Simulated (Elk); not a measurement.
# Diamond: which peaks come from the k-mesh?

Diamond (C), space group Fd3̄m (No. 227); a = 3.567 Å. Two runs with PBE in Elk differ in the mesh of k-points alone. The plot shows ε₂, with Lorentzian lines of 0.30 eV full width.

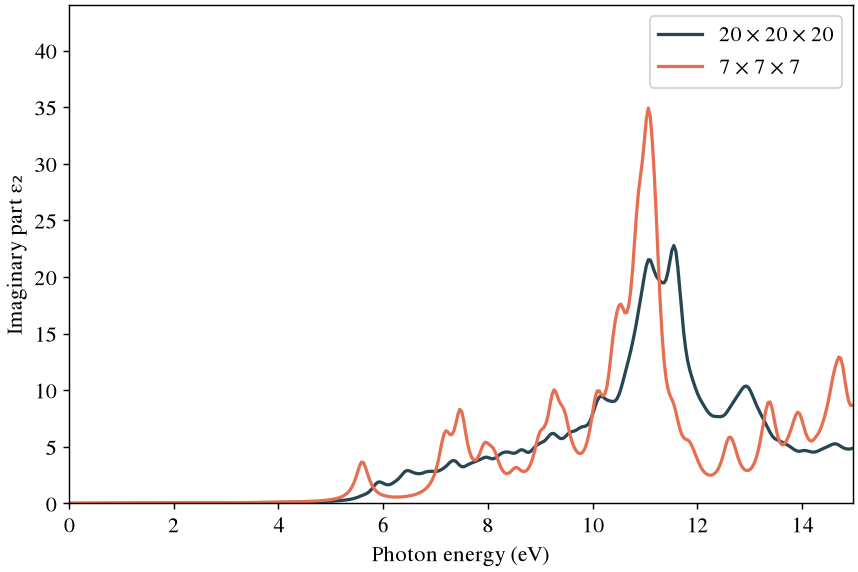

The two curves differ by up to 41 % of the tallest peak. The coarse mesh has peaks at 7.5, 9.3, 11.1 and 14.7 eV where the fine one gives less than two thirds of the height. With few points each transition shows as a line of its own, so such peaks belong largely to the sampling, not to the crystal. The finer curve still shows ripples too, so it isn't settled either. The dielectric constant ε∞ is less sensitive: 6.00 on the coarse mesh and 5.87 on the fine one.

Values given without a source come from calculations.

Measured cost of this study's runs, whether or not they are used above (Elk, PBE, LAPW, C, 2 atoms), all on 4 threads of Arm Neoverse V1, shared host:

| run | k-mesh | wall time |
| --- | --- | --- |
| SCF | 7×7×7 | 2.4 s |
| independent-particle spectrum | 7×7×7 | 0.31 s |
| SCF | 20×20×20 | 11 s |
| independent-particle spectrum | 20×20×20 | 5.5 s |

Each time is that of one step. Some steps read the files of earlier runs, which need not all be listed here.
